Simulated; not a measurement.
Input of the run:

```
crystal:
  lattice:
    - [0.0, 3.3286742662, 3.3286742662]
    - [3.3286742662, 0.0, 3.3286742662]
    - [3.3286742662, 3.3286742662, 0.0]
  atoms:
    - { symbol: Ti, position: [0.0, 0.0, 0.0], spin: 0.29 }
    - { symbol: Ti, position: [0.25, 0.25, 0.25], spin: 0.29 }
    - { symbol: Co, position: [0.625, 0.625, 0.625], spin: -0.76 }
    - { symbol: Co, position: [0.125, 0.625, 0.625], spin: -0.76 }
    - { symbol: Co, position: [0.625, 0.625, 0.125], spin: -0.76 }
    - { symbol: Co, position: [0.625, 0.125, 0.625], spin: -0.76 }
basis:
  ecutwfc: 420
kpoints:
  mp_grid: { grid: [10, 10, 10] }
  band_path:
    path:
      - [[0.0, 0.0, 0.0], [0.5, 0.0, 0.5], [0.625, 0.25, 0.625]]
      - [[0.375, 0.375, 0.75], [0.0, 0.0, 0.0], [0.5, 0.5, 0.5], [0.5, 0.25, 0.75], [0.5, 0.0, 0.5]]
    npoints: 14
hamiltonian:
  xc: pbe
scf:
  occupations: { method: gaussian, width: 0.1 }
  n_extra_bands: 15
output:
  forces: true
  stress: true
  eigenvalues: true
  populations: true
  dos: { projected: true, de: 0.02, nscf_kmesh: { grid: [12, 12, 12] } }
  bader: true
  write_density: true
  write_potential: true
  elf: true
  volumetric_format: npy
magnetization:
  spin_polarized: true
checkpoint:
  read: start.run
  write: ck
  compress: false
  write_wavefunctions: false
  write_every: 100000
```

Command:
```bash
dft run input.yaml --threads 1 --pin off --max-ram 2560MiB --backend cpu --events-out ev --progress --plain --runs-dir out
```

Predict the main features of the band structure and density of states. The path is Γ–X–U|K–Γ–L–W–X.

A metal: bands cross the Fermi level along this path. Bands cross the Fermi level on every line of the path. At X the nearest levels lie 0.15 eV below and 0.10 eV above the Fermi level. The density of states at the Fermi level is about 8.4 per eV and cell (mean within 0.25 eV), or 1.4 per atom.

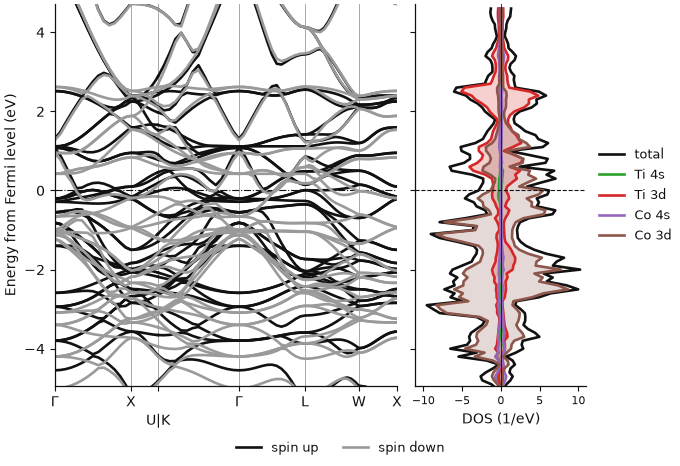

Band structure and density of states. Energies are counted from the Fermi level. The partial curves are projected on Löwdin-orthogonalised atomic shells. Spin-down states are drawn negative.

The run behind this (6 atoms in its input, 2 SCF iterations) took 39 s of wall time on one thread of AMD EPYC 9R45 (Zen 5), with a peak memory of 0.73 GiB. The host was shared, so the time is rough. The program was a development build.
